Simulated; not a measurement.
# hypothetical Al4Co: which magnetic order is lowest

Aim: find out whether hypothetical Al4Co carries moments, and which collinear order costs least.

Calculated with an electronic-structure code; PBE; plane-wave spin-polarised DFT, collinear, default PAW files, relaxation of atoms and cell.

## (1) The starting structure

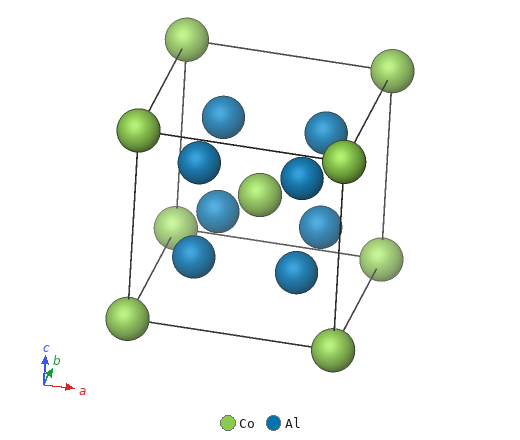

The cell as given, from a free direction (cobalt green, aluminium blue). This picture shows the conventional cell, with its axes. Some periodic images of atoms are drawn too.

## (2) Coarse relaxation

Cell and atoms are relaxed together, until forces and stress fall under their thresholds.

input.yaml reads:

```yaml
crystal:
  lattice:
    - [-2.713838, 2.713838, 2.713838]
    - [2.713838, -2.713838, 2.713838]
    - [2.713838, 2.713838, -2.713838]
  atoms:
    - { symbol: Co, position: [0.0, 0.0, 0.0], spin: 2.0 }
    - { symbol: Al, position: [0.0, 0.0, 0.5] }
    - { symbol: Al, position: [0.0, 0.5, 0.0] }
    - { symbol: Al, position: [0.5, 0.0, 0.0] }
    - { symbol: Al, position: [0.5, 0.5, 0.5] }
magnetization:
  spin_polarized: true
kpoints:
  mp_grid: { grid: [8, 8, 8] }
hamiltonian:
  xc: pbe
scf:
  occupations: { method: fermi_dirac, width: 0.1 }
  lower_state_search: "off"
relax:
  adjacent_minimum: "off"
  f_tol: 0.05
  max_steps: 40
  cell: { stress_tol: 0.5 }
```

The run is started by

```sh
$ dft run input.yaml --threads 2 --pin off --max-ram 5120MiB --backend cpu --events-out ev --progress --plain --runs-dir out
```

Numbers of over 12 decimals in the logs are rounded to 6 here.

What it wrote:

```text
Engine: dft, aarch64-unknown-linux-gnu
Pseudopotentials: kind: paw
Pseudopotential: Co, paw, valence charge 17, recommended cutoff 420 eV (normal), Co.paw
Pseudopotential: Al, paw, valence charge 3, recommended cutoff 420 eV (normal), Al.paw
Functional definition: PBE
  parameter kappa = 0.804
  parameter beta = 0.066725
  exchange = pbe_x(kappa = kappa, mu = beta*pi^2/3)
  correlation = pbe_c(beta = beta)
Crystal: 5 atoms, lattice volume = 79.949 Å³
Basis set: ecut = 420 eV, 1553 PW (Γ), exchange–correlation on 64×64×64 points (8 copies of the dense FFT grid, shifted against one another)
Bands: 21, of which v1, the nominal top of the filled ones, is band 15 counted from 1 (14 counted from 0)
Symmetry: 48 space group operations
Space group: Im-3m (ITA 229), of the structure as read, at distance tolerance 4.3e-5 Å
Magnetic group: BNS 229.140 (UNI 1642), of the structure as read, at distance tolerance 4.3e-5 Å
k-points: 29 of 512
Non-local potential: Co, projectors of the file, l = 0: 3, l = 1: 2, l = 2: 3, l = 3: 1
Non-local potential: Al, projectors of the file, l = 0: 2, l = 1: 2, l = 2: 1
PAW form: soft (Blöchl's): semilocal exchange-correlation on the pseudo side does not see the compensation charge
PAW one-centre angular grid: Co, 590 points (default); XC on 64 Gauss nodes
PAW one-centre angular grid: Al, 110 points (default); XC on 64 Gauss nodes
Initial density: superposition of atomic densities (chi_scale 0.1, normalization cell)
Starting moments: Σ|m| = 2 μB on 1 of 5 sites
Initial wavefunctions: pseudopotential atomic-orbital guess
Functional: x = pbe(κ = 0.804, μ = 0.219515), c = pbe(β = 0.066725)
SCF iter   1: F=—  HF=-7279.370252 eV  |F-HF|=—  |Δ(HF+E_count)|=         —  Δρ=1.50e-1 (↑2.01e-2 ↓1.50e-1)  dr2=2.39e1  dr2_m=4.17e0  M=0.432 μB ∫|m|=0.560 μB  β_m=0.30  ethr=3.10e-3  ⟨swp⟩=6.4  Hψ=6307  notcnv=0
preconditioner: auto → Kerker (q_TF=auto, 2.304 Å⁻¹)  [metal: Δε(μ)=0.051 eV  Ē_g=7.647 eV  σ=0.100 eV  W_gap=0.13  n_scr=12 (ndim 8)  ℏωp=19.0 eV  f_vac=0.000  D(μ)=2.53/eV (n_scr^D=18)]
spin=Collinear: Kerker preconditioning applied to the charge; magnetization (m = ρ↑ − ρ↓) channel mixes plain (no charge-response kernel on spin).
SCF iter   2: F=—  HF=-7277.989707 eV  |F-HF|=—  |Δ(HF+E_count)|=    1.38e0  Δρ=9.34e-2 (↑9.34e-2 ↓5.04e-2)  dr2=8.40e0  dr2_m=4.34e-1  M=1.109 μB ∫|m|=1.262 μB  β_m=0.30  ethr=3.10e-3  ⟨swp⟩=3.2  Hψ=3279  notcnv=0  defer=10
SCF iter   3: F=—  HF=-7277.261791 eV  |F-HF|=—  |Δ(HF+E_count)|=   7.28e-1  Δρ=6.11e-2 (↑2.57e-2 ↓6.11e-2)  dr2=4.45e0  dr2_m=1.17e0  M=0.616 μB ∫|m|=0.765 μB  β_m=0.30  ethr=3.10e-3  ⟨swp⟩=2.2  Hψ=2906  notcnv=0  defer=3
SCF iter   4: F=—  HF=-7277.138525 eV  |F-HF|=—  |Δ(HF+E_count)|=   1.23e-1  Δρ=6.72e-2 (↑6.26e-2 ↓6.72e-2)  dr2=1.31e1  dr2_m=1.25e-2  M=1.238 μB ∫|m|=1.380 μB  β_m=1.00  ethr=3.10e-3  ⟨swp⟩=3.2  Hψ=2719  notcnv=0  defer=10
SCF iter   5: F=—  HF=-7276.453387 eV  |F-HF|=—  |Δ(HF+E_count)|=   6.85e-1  Δρ=2.97e-2 (↑1.59e-2 ↓2.97e-2)  dr2=1.65e-1  dr2_m=3.76e-1  M=0.808 μB ∫|m|=0.982 μB  β_m=0.30  ethr=3.10e-3  ⟨swp⟩=2.5  Hψ=2442  notcnv=0  defer=4
SCF iter   6: F=—  HF=-7276.529704 eV  |F-HF|=—  |Δ(HF+E_count)|=   7.63e-2  Δρ=3.00e-2 (↑3.00e-2 ↓9.83e-3)  dr2=1.20e0  dr2_m=7.70e-2  M=0.928 μB ∫|m|=1.093 μB  β_m=0.30  ethr=5.70e-4  ⟨swp⟩=2.3  Hψ=2324  notcnv=0  defer=5
SCF iter   7: F=—  HF=-7276.467833 eV  |F-HF|=—  |Δ(HF+E_count)|=   6.19e-2  Δρ=1.58e-2 (↑1.47e-2 ↓1.58e-2)  dr2=1.02e-3  dr2_m=1.71e-1  M=0.780 μB ∫|m|=0.934 μB  β_m=0.30  ethr=5.70e-4  ⟨swp⟩=2.2  Hψ=2014  notcnv=0  defer=5
SCF iter   8: F=—  HF=-7276.482445 eV  |F-HF|=—  |Δ(HF+E_count)|=   1.46e-2  Δρ=1.84e-2 (↑1.06e-2 ↓1.84e-2)  dr2=4.32e-2  dr2_m=1.54e-1  M=0.713 μB ∫|m|=0.855 μB  β_m=0.30  ethr=3.52e-6  ⟨swp⟩=2.0  Hψ=2261  notcnv=0  defer=4
[...]
WARN: the starting moments were not kept: the SCF closed with an absolute magnetisation of 1.4e-5 μB, where they sum to 2 μB in size (1 site). That is at most 0.1 of that sum. Measured as dr2_m measures the in/out step, that magnetisation stands 1.5e-10 eV from none, at or under the dr2_threshold of 1.0e-7 eV: it is no larger than a step whose dr2_m would equal this threshold. The system may hold no moment; this SCF  [...]
SCF 1 converged in 23 iterations: F = -7276.527849 eV  dr2 = 5.78e-11
[...]
relax step   1: F+E_penalty+E_count = -7276.52784882 eV  Δ(F+E_penalty+E_count) = +0.000e0 eV  max|allowed force component| = 1.764e-30 eV/Å  Δτ_max = 0.0000 Å  P = +8.360 GPa  Ω = 79.949 Å³  (23 SCF iters, dr2 threshold 1.00e-7 eV, accepted)
[...]
relax step   2: F+E_penalty+E_count = -7276.66521653 eV  Δ(F+E_penalty+E_count) = -1.374e-1 eV  max|allowed force component| = 2.676e-30 eV/Å  Δτ_max = 0.0000 Å  P = +2.463 GPa  Ω = 84.166 Å³  energy of the carried Pulay correction = -1.877e-3 eV  (13 SCF iters, dr2 threshold 5.00e-7 eV, accepted)
[...]
relax step   4: F+E_penalty+E_count = -7276.68442802 eV  Δ(F+E_penalty+E_count) = -4.213e-3 eV  max|allowed force component| = 1.099e-30 eV/Å  Δτ_max = 0.0000 Å  P = +0.339 GPa  Ω = 86.062 Å³  stress off target by 3.39e-1 GPa  SCF on the basis re-selected at this cell (its energy is not comparable with the rows above)  (7 SCF iters)
basis re-selected at this cell: Δ(F+E_penalty+E_count) = -4.213e-3 eV, ΔP = +0.090 GPa vs the last step (what re-selecting the basis moved, of the pressure what is left beyond the Pulay correction that the steps carried, after the strain that the cell walked since its last selection, with what the two solves' SCF thresholds leave and, on support functions, any second-order correction that the steps lacked; it is no measure of the basis error at this ecutwfc). The dense FFT grid was sized anew with the basis: this SCF ran on 36×36×36 points, the steps before it on 32×32×32, so part of this shift can come from that change (see relax.cell in the input reference). [rest of the remark cut]
SCF converged after 7 iterations
Magnetization: -0.0000 μB (14.5000 up, 14.5000 down)
Absolute magnetization: 0.0000 μB (∫|ρ↑−ρ↓|, with the PAW one-centre terms)
Spin contamination: 0.0000 ħ² per cell (⟨S²⟩ above its minimum at these occupations)
Per-site moments (μB) at R_I (Å): [(-2.3225731117427222e-5, 0.993586), (-6.770578946650387e-7, 0.993586), (-6.770578949527182e-7, 0.993586), (-6.77057895128329e-7, 0.993586), (-6.770578948298868e-7, 0.993586)]
Free energy (F): -7276.684428 eV
Harris-Foulkes:  -7276.684428 eV  (|F-HF|=3.34e-10)
Internal energy: -7276.543695 eV  (E = F + TS)
E sigma→0 (E₀):  -7276.614061 eV
Entropy (-TS):   -0.140733 eV (-28.147 meV/atom)
Fermi energy:    7.811217 eV
--- Per-component energies (eV) ---
  E_band       = -382.705769
  E_kinetic    = 547.494572
  E_local      = -4959.621246  (includes V_loc(G=0)·N_el)
  E_nonlocal   = 497.182461
  E_hartree    = 2180.165995
  E_xc         = -317.332013
  E_vxc        = -320.193693  (∫ρ·V_xc dr)
  E_paw        = -3386.995723  (= ΣΔE_a)
  E_vpaw       = -507.902125  (= ΣTr[D̂ρ^β])
  E_aug_tail   = 0.000070  (compensation charges beyond the density's cutoff)
  E_ewald      = -1837.437811
  E_smearing   = -0.140733  (= −TS)
  E_closure    = -0.000000  (closes the sum)
  Σ components = -7276.684428   (vs F -7276.684428, Δ=0.00e0)
--- Forces (eV/Å), atoms counted from 1 ---
  atom   1  Co    -0.00000000     0.00000000    -0.00000000
  atom   2  Al    -0.00000000    -0.00000000     0.00000000
  atom   3  Al    -0.00000000    -0.00000000     0.00000000
  atom   4  Al    -0.00000000     0.00000000    -0.00000000
  atom   5  Al    -0.00000000    -0.00000000    -0.00000000
  max |Σ_I F_I| component: 1.41e-30 eV/Å
--- Stress (GPa, compression-positive) ---
        0.339450       0.000000      -0.000000
       -0.000000       0.339450       0.000000
       -0.000000      -0.000000       0.339450
  P = ⅓ Tr σ = 0.3395 GPa (3.395 kbar)
--- Relaxed structure (3 steps of the walk, 3 accepted, 1 SCFs on fresh bases) ---
  F+E_penalty+E_count = -7276.68442802 eV   max|allowed force component| = 1.099e-30 eV/Å   (the final SCF, on the basis selected at the relaxed cell)
  cell:  # Å, volume = 86.0623 Å³
    - [-2.781320, 2.781320, 2.781320]
    - [2.781320, -2.781320, 2.781320]
    - [2.781320, 2.781320, -2.781320]
  atoms:
    - { symbol: Co, position: [0, 0, 0] }
    - { symbol: Al, position: [0.0, 0.0, 0.5] }
    - { symbol: Al, position: [0.0, 0.5, 0.0] }
    - { symbol: Al, position: [0.5, 0.0, 0.0] }
    - { symbol: Al, position: [0.5, 0.5, 0.5] }
```

It took 15 s on 2 threads of Arm Neoverse V2, shared host; peak memory 0.4 GiB; 29 s of CPU time.

The steps of the relaxation:

| step | energy less that of the first step (eV) | largest force component (eV/Å) | pressure (GPa) | volume (Å³) |
| --- | --- | --- | --- | --- |
| 1 | 0.0000 | 0.0000 | 8.36 | 79.95 |
| 2 | -0.1374 | 0.0000 | 2.46 | 84.17 |
| 3 | -0.1524 | 0.0000 | 0.25 | 86.06 |
| 4* | -0.1566 | 0.0000 | 0.34 | 86.06 |

Relaxation steps marked * repeat the geometry before them on a plane-wave basis chosen anew for their cell, so energy and pressure can jump there.

Forces are held to the 48 operations that the run works with; a distortion that breaks them can't arise in this run.

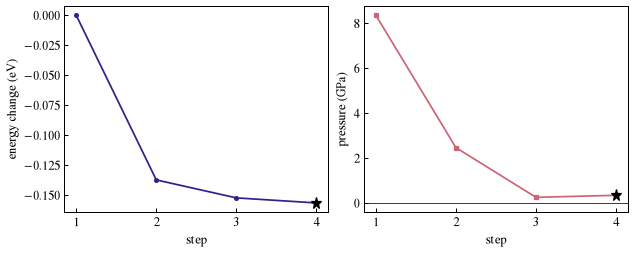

Energy and pressure along the relaxation. Stars mark steps on a basis chosen anew.

| conventional cell, symmetrised | before | after | change |
| --- | --- | --- | --- |
| a (Å) | 5.428 | 5.563 | +2.5 % |
| b (Å) | 5.428 | 5.563 | +2.5 % |
| c (Å) | 5.428 | 5.563 | +2.5 % |
| volume (Å³/atom) | 15.99 | 17.21 | +7.6 % |

The relaxation ends with a pressure of 0.34 GPa.

## (3) Relaxation

This relaxation starts from the cell in which the run before ended, with a plane-wave basis chosen for that cell.

input.yaml, the sections that differ from step 2:

```yaml
crystal:
  lattice:
    - [-2.78131968, 2.78131968, 2.78131968]
    - [2.78131968, -2.78131968, 2.78131968]
    - [2.78131968, 2.78131968, -2.78131968]
  atoms:
    - { symbol: Co, position: [0.0, 0.0, 0.0], spin: 2.0 }
    - { symbol: Al, position: [0.0, 0.0, 0.5] }
    - { symbol: Al, position: [0.0, 0.5, 0.0] }
    - { symbol: Al, position: [0.5, 0.0, 0.0] }
    - { symbol: Al, position: [0.5, 0.5, 0.5] }
kpoints:
  mp_grid: { grid: [10, 10, 10] }
relax:
  adjacent_minimum: "off"
  f_tol: 0.01
  max_steps: 60
  cell: {}
# magnetization, hamiltonian, scf: as in step 2
```

What it wrote:

```text
[...]
Crystal: 5 atoms, lattice volume = 86.062 Å³
Basis set: ecut = 420 eV, 1721 PW (Γ), exchange–correlation on 72×72×72 points (8 copies of the dense FFT grid, shifted against one another)
Bands: 21, of which v1, the nominal top of the filled ones, is band 15 counted from 1 (14 counted from 0)
Symmetry: 48 space group operations
[...]
k-points: 47 of 1000
[...]
Starting moments: Σ|m| = 2 μB on 1 of 5 sites
[...]
SCF iter   1: F=—  HF=-7279.563945 eV  |F-HF|=—  |Δ(HF+E_count)|=         —  Δρ=1.48e-1 (↑1.89e-2 ↓1.48e-1)  dr2=2.58e1  dr2_m=4.24e0  M=0.358 μB ∫|m|=0.523 μB  β_m=0.30  ethr=3.10e-3  ⟨swp⟩=6.5  Hψ=10313  notcnv=0
[...]
SCF iter  23: F=-7276.693350 eV  HF=-7276.693350 eV  |F-HF|=2.10e-10  |Δ(HF+E_count)|=  4.98e-10  Δρ=3.16e-7 (↑2.86e-7 ↓3.16e-7)  dr2=2.36e-10  dr2_m=1.66e-12  M=0.000 μB ∫|m|=0.000 μB  ethr=3.03e-12  ⟨swp⟩=1.0  Hψ=5336  notcnv=0
[...]
SCF 1 converged in 23 iterations: F = -7276.693350 eV  dr2 = 2.36e-10
[...]
relax step   1: F+E_penalty+E_count = -7276.69334951 eV  Δ(F+E_penalty+E_count) = +0.000e0 eV  max|allowed force component| = 7.136e-30 eV/Å  Δτ_max = 0.0000 Å  P = +0.322 GPa  Ω = 86.062 Å³  (23 SCF iters, dr2 threshold 1.00e-7 eV, accepted)
[...]
relax step   2: F+E_penalty+E_count = -7276.69353427 eV  Δ(F+E_penalty+E_count) = -1.848e-4 eV  max|allowed force component| = 1.771e-30 eV/Å  Δτ_max = 0.0000 Å  P = +0.078 GPa  Ω = 86.287 Å³  energy of the carried Pulay correction = -9.500e-5 eV  (11 SCF iters, dr2 threshold 2.59e-7 eV, accepted)
[...]
relax step   4: F+E_penalty+E_count = -7276.69367043 eV  Δ(F+E_penalty+E_count) = -1.490e-4 eV  max|allowed force component| = 9.039e-31 eV/Å  Δτ_max = 0.0000 Å  P = +0.003 GPa  Ω = 86.359 Å³  stress off target by 2.89e-3 GPa  SCF on the basis re-selected at this cell (its energy is not comparable with the rows above)  (7 SCF iters)
[...]
SCF converged after 7 iterations
Magnetization: -0.0000 μB (14.5000 up, 14.5000 down)
Absolute magnetization: 0.0000 μB (∫|ρ↑−ρ↓|, with the PAW one-centre terms)
[...]
Per-site moments (μB) at R_I (Å): [(-3.889838789227063e-6, 0.994725), (-6.6571551955407e-8, 0.994725), (-6.657155234230624e-8, 0.994725), (-6.657155203066762e-8, 0.994725), (-6.65715523465579e-8, 0.994725)]
Free energy (F): -7276.693670 eV
[...]
Internal energy: -7276.565427 eV  (E = F + TS)
E sigma→0 (E₀):  -7276.629549 eV
Entropy (-TS):   -0.128243 eV (-25.649 meV/atom)
Fermi energy:    7.779553 eV
[...]
--- Stress (GPa, compression-positive) ---
        0.002893      -0.000000       0.000000
       -0.000000       0.002893       0.000000
        0.000000       0.000000       0.002893
  P = ⅓ Tr σ = 0.0029 GPa (0.029 kbar)
--- Relaxed structure (3 steps of the walk, 3 accepted, 1 SCFs on fresh bases) ---
[...]
cell:  # Å, volume = 86.3585 Å³
    - [-2.784508, 2.784508, 2.784508]
    - [2.784508, -2.784508, 2.784508]
    - [2.784508, 2.784508, -2.784508]
  atoms:
    - { symbol: Co, position: [0, 0, 0] }
    - { symbol: Al, position: [0.0, 0.0, 0.5] }
    - { symbol: Al, position: [0.0, 0.5, 0.0] }
    - { symbol: Al, position: [0.5, 0.0, 0.0] }
    - { symbol: Al, position: [0.5, 0.5, 0.5] }
```

The job ended after 25 s (2 threads; peak memory 0.45 GiB).

Step by step:

| step | energy less that of the first step (eV) | largest force component (eV/Å) | pressure (GPa) | volume (Å³) |
| --- | --- | --- | --- | --- |
| 1 | 0.0000 | 0.0000 | 0.32 | 86.06 |
| 2 | -0.0002 | 0.0000 | 0.08 | 86.29 |
| 3 | -0.0002 | 0.0000 | 0.00 | 86.36 |
| 4* | -0.0003 | 0.0000 | 0.00 | 86.36 |

Relaxation steps marked * repeat the geometry before them on a plane-wave basis chosen anew for their cell, so energy and pressure can jump there.

Forces are held to the 48 operations that the run works with; a distortion that breaks them can't arise in this run.

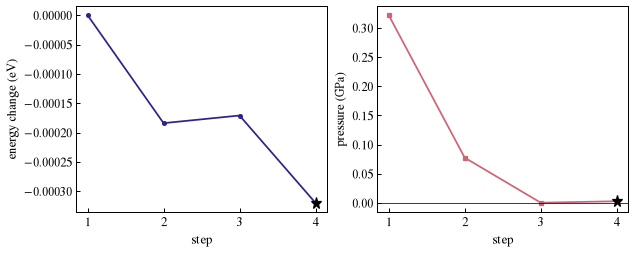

Energy and pressure along the relaxation. Stars mark steps on a basis chosen anew.

| conventional cell, symmetrised | before | after | change |
| --- | --- | --- | --- |
| a (Å) | 5.563 | 5.569 | +0.1 % |
| b (Å) | 5.563 | 5.569 | +0.1 % |
| c (Å) | 5.563 | 5.569 | +0.1 % |
| volume (Å³/atom) | 17.21 | 17.27 | +0.3 % |

Final coordinates:

```xyz
5
Lattice="-2.7845 2.7845 2.7845 2.7845 -2.7845 2.7845 2.7845 2.7845 -2.7845" Properties=species:S:1:pos:R:3 pbc="T T T"
Co    0.0000    0.0000    0.0000
Al    1.3923    1.3923   -1.3923
Al    1.3923   -1.3923    1.3923
Al   -1.3923    1.3923    1.3923
Al    1.3923    1.3923    1.3923
```

[end of part 1 of 2]

[Logs and program files are shortened in this print: banners, set-up blocks, solver, clock and traceback lines can be left out without a mark of their own.]

[Logs are printed without paths, hosts, clocks, repeated set-up lines and the standing remarks that a program may print on its own settings, such as how far it seeks lower states.]

[Hosts, paths, dates, database ids (printed as entryN), source tags and the programs' standing remarks are cut or masked in the printed files.]

[Where a cell is said to come from a database of computed structures, the database is the Materials Project.]
